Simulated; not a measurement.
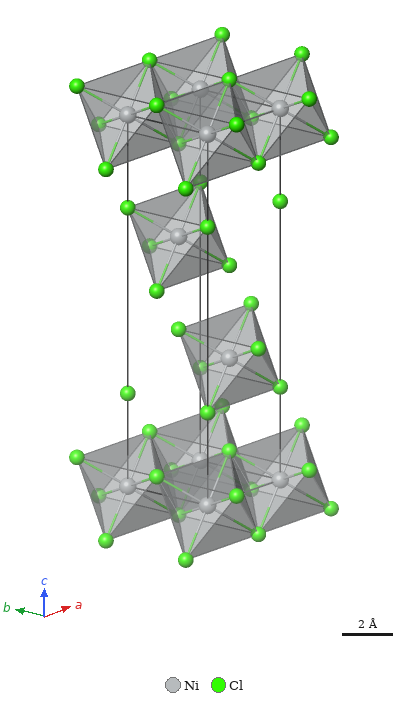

Fig. 1: The structure as given in the input (polyhedral view of the cell 3 times as large as that of the calculation, set on its symmetry axes, seen at an oblique angle; polyhedra are completed across the faces of the cell).

**NiCl₂: single-point calculation (part 1 of 2)**

The run: single-point calculation of NiCl₂ (R-3m, 3 atoms in the cell). Method and program: DFT PBE+U+D3(BJ), scalar-relativistic, plane waves, PAW, Ueff = 6.2 eV on Ni d, spin-polarised.

The structure derives from an entry of the Crystallography Open Database. Figures and captions count atoms from 1; the log counts them from 0 in places.

**Input**
```yaml
crystal:
  lattice:
    - [1.7715, 1.0227760019, 5.7783333333]
    - [-1.7715, 1.0227760019, 5.7783333333]
    - [0.0, -2.0455520037, 5.7783333333]
  atoms:
    - { symbol: Ni, position: [0.0, 0.0, 0.0], spin: 2.0 }
    - { symbol: Cl, position: [0.25, 0.25, 0.25] }
    - { symbol: Cl, position: [0.75, 0.75, 0.75] }
basis:
  ecutwfc: 420
  ecutrho_ratio: 4
kpoints:
  mp_grid: { grid: [5, 5, 5] }
hamiltonian:
  xc: pbe
  hubbard: { sites: [{ species: Ni, l: d, u_eff: 6.2 }] }
  dispersion: d3bj
scf:
  occupations: { method: gaussian, width: 0.05 }
output:
  forces: true
  stress: true
  eigenvalues: true
  populations: true
  hubbard: { sites: [{ species: Ni, l: d }] }
magnetization:
  spin_polarized: true
```

Machine: 4 threads of Intel Xeon (Sapphire Rapids), 64 GiB of memory available, shared host.

Command:
```bash
dft run input.yaml --threads 4 --pin off --max-ram 10240MiB --backend cpu --events-out ev --progress --plain --runs-dir out
```

**What the program printed**
```
basis.fft_grid_basis auto: the FFT boxes are laid along the combinations [[1, 0, -1], [0, 1, -1], [0, 0, 1]] of the cell's own vectors, 3.543, 3.543 and 6.130 Å long. The dense box has 24×24×45 points. Along the cell's own vectors, as sized, it would have 45×45×45, 3.52 times as many. Of the 12 symmetry operations that the crystal satisfies within crystal.symmetry.tolerance (time reversal apart; of a slab, those that keep its plane) the dense box along the cell's own vectors carries 12, and the one as laid loses 8 of those. basis.fft_grid_basis: typed keeps the cell's own vectors: state it where this run's energies or levels are differenced outside the engine with another run's, or held beside a run that keeps those vectors.
Ni: projections on atomic orbitals take those of the free atom [Ne] 3s2 3p6 3d8 4s2, of charge +0.00 (hamiltonian.pseudopotentials.projection_atoms); the dataset's partial waves leave at most 1.6e-6 of an orbital's norm unspanned inside its sphere
Cl: projections on atomic orbitals take those of the free atom [Ne] 3s2 3p5, of charge +0.00 (hamiltonian.pseudopotentials.projection_atoms); the dataset's partial waves leave at most 2.1e-7 of an orbital's norm unspanned inside its sphere
Engine: dft, x86_64-unknown-linux-gnu
Pseudopotentials: kind: paw
Pseudopotential: Ni, paw, valence charge 18, recommended cutoff 420 eV (normal), Ni.paw
Pseudopotential: Cl, paw, valence charge 7, recommended cutoff 420 eV (normal), Cl.paw
Functional definition: PBE
  parameter kappa = 0.804
  parameter beta = 0.06672455060314922
  exchange = pbe_x(kappa = kappa, mu = beta*pi^2/3)
  correlation = pbe_c(beta = beta)
Crystal: 3 atoms, lattice volume = 62.817 Å³
Basis set: ecut = 420 eV, 1219 PW (Γ), FFT grids on a1−a3, a2−a3, a3, exchange–correlation on 48×48×90 points (8 copies of the dense FFT grid, shifted against one another)
Bands: 21, of which v1, the nominal top of the filled ones, is band 16 counted from 1 (15 counted from 0)
Symmetry: 12 space group operations
Space group: R-3m (ITA 166), of the structure as read, at distance tolerance 4.0e-5 Å
Magnetic group: BNS 166.97 (UNI 1327), of the structure as read, at distance tolerance 4.0e-5 Å
k-points: 19 of 125
Non-local potential: Ni, projectors of the file, l = 0: 3, l = 1: 2, l = 2: 3, l = 3: 1
Non-local potential: Cl, projectors of the file, l = 0: 2, l = 1: 2, l = 2: 2
PAW form: soft (Blöchl's): semilocal exchange-correlation on the pseudo side does not see the compensation charge
PAW one-centre angular grid: Ni, 590 points (default); XC on 64 Gauss nodes
PAW one-centre angular grid: Cl, 110 points (default); XC on 64 Gauss nodes
Initial density: superposition of atomic densities (chi_scale 0.1, normalization cell, long waves kept (reshape's long-wave potential 0.27 eV rms))
Starting moments: Σ|m| = 2 μB on 1 of 3 sites
Initial wavefunctions: pseudopotential atomic-orbital guess
Functional: x = pbe(κ = 0.804, μ = 0.2195149727645171), c = pbe(β = 0.06672455060314922)
```

The PBE+U+D3(BJ) single point behind this (3 atoms in its input) took 4.7 s of wall time on 4 threads of Intel Xeon Platinum 8488C (Sapphire Rapids). The machine was shared with other jobs. The program was a development build.
